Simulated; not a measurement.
# Single-point calculation, with input and output: CH6AlOSi

System: CH6AlOSi, multiplicity 2.
Method: UKS wB97X-V/def2-TZVPP.

The geometry comes from this level: PBE0-D4/def2-TZVP.

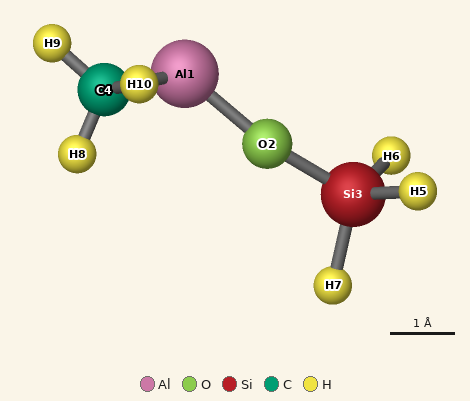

Figure 1. The input geometry (ball-and-stick view, seen at a tilt; atoms are numbered from 1 in the order of the input). Sticks mark near contacts.

**Key numbers**

```json
{"quantity": "outcome", "value": "converged"}
{"quantity": "total energy", "value": "−17656.4282 eV"}
{"quantity": "⟨S²⟩", "value": "0.753"}
{"quantity": "SCF solution under orbital rotations", "value": "stable"}
{"quantity": "hardware", "value": "4 CPU threads, shared host"}
{"quantity": "wall time", "value": "7 s (CPU time 26 s)"}
{"quantity": "peak memory", "value": "0.95 GiB"}
```

**The input**
```yaml
crystal:
  periodic: [false, false, false]
  atoms:
    - {symbol: Al, position_ang: [-0.269720, 0.879026, 0.038142]}
    - {symbol: O, position_ang: [0.025498, -0.234012, -1.206759]}
    - {symbol: Si, position_ang: [0.659509, -1.415920, -2.123684]}
    - {symbol: C, position_ang: [-1.833879, 2.049372, -0.187715]}
    - {symbol: H, position_ang: [-0.341827, -2.497646, -2.324293]}
    - {symbol: H, position_ang: [1.866415, -2.003278, -1.479249]}
    - {symbol: H, position_ang: [1.050511, -0.874947, -3.453163]}
    - {symbol: H, position_ang: [-1.724432, 2.614932, -1.118813]}
    - {symbol: H, position_ang: [-1.967474, 2.749845, 0.637605]}
    - {symbol: H, position_ang: [-2.732494, 1.429914, -0.275266]}
basis:
  gaussian: {orbitals: def2-TZVPP}
magnetization: {spin_polarized: true, initial_magnetization: 1}
hamiltonian: {xc: {name: wB97X-V}}
```

Run as:
```bash
dft run in.yaml --threads 4 --pin off --events-out ev --progress --plain --max-ram 66560MiB --backend cpu
```

**Output**
```
Functional definition: wB97X-V
  name "wB97X-V"
  cite "Mardirossian & Head-Gordon, Phys. Chem. Chem. Phys. 16, 9904 (2014) doi:10.1039/C3CP54374A"
  cite "Becke, J. Chem. Phys. 107, 8554 (1997) doi:10.1063/1.475007"
  cite "Vydrov & Van Voorhis, J. Chem. Phys. 133, 244103 (2010) doi:10.1063/1.3521275"
  parameter omega = 0.3/bohr
  parameter cx = 0.167
  parameter cx1 = 0.603
  parameter cx2 = 1.194
  parameter css0 = 0.556
  parameter css1 = -0.257
  parameter cos0 = 1.219
  parameter cos1 = -1.850
  parameter b = 6.0
  parameter c = 0.01
  exchange = spin_sum(e_x_unif_sr(omega)*poly(b97_u_x, 1 - cx, cx1, cx2)) + cx*exact_x_sr(omega) + exact_x_lr(omega)
  correlation = spin_sum(e_c_pw_same_spin*poly(b97_u_same, css0, css1))
      + integral(e_c_pw_opposite_spin*poly(b97_u_opposite, cos0, cos1)) + vv10(b, c)
1264 factors; their error is unknown
307 factors; integrals over basis functions are off by at most 1.3e-5 eV
mean field evaluation 1: about -17648.5462 eV, gradient 4.5e1 eV
mean field evaluation 2: about -17646.5078 eV, gradient 5.3e1 eV
mean field evaluation 4: about -17656.3603 eV, gradient 2.2e0 eV
mean field evaluation 8: about -17656.4193 eV, gradient 7.3e-2 eV
mean field evaluation 16: about -17656.4282 eV, gradient 1.1e-4 eV
mean field -17656.42822164 eV, -648.8617691884 hartree, gradient 4.4e-5 eV, S^2 0.752936; 0 other end points of the search recorded, 0 dependent functions left out
reference -17656.42822012 eV, -648.8617691327 hartree; 24, 23 occupied and 206, 207 virtual orbitals, 1264 factors
Total energy: -17656.42822012 eV, -648.8617691327 hartree
```

Hardware: 4 threads of AMD EPYC 7R13. The machine was shared, and the program was a development build.
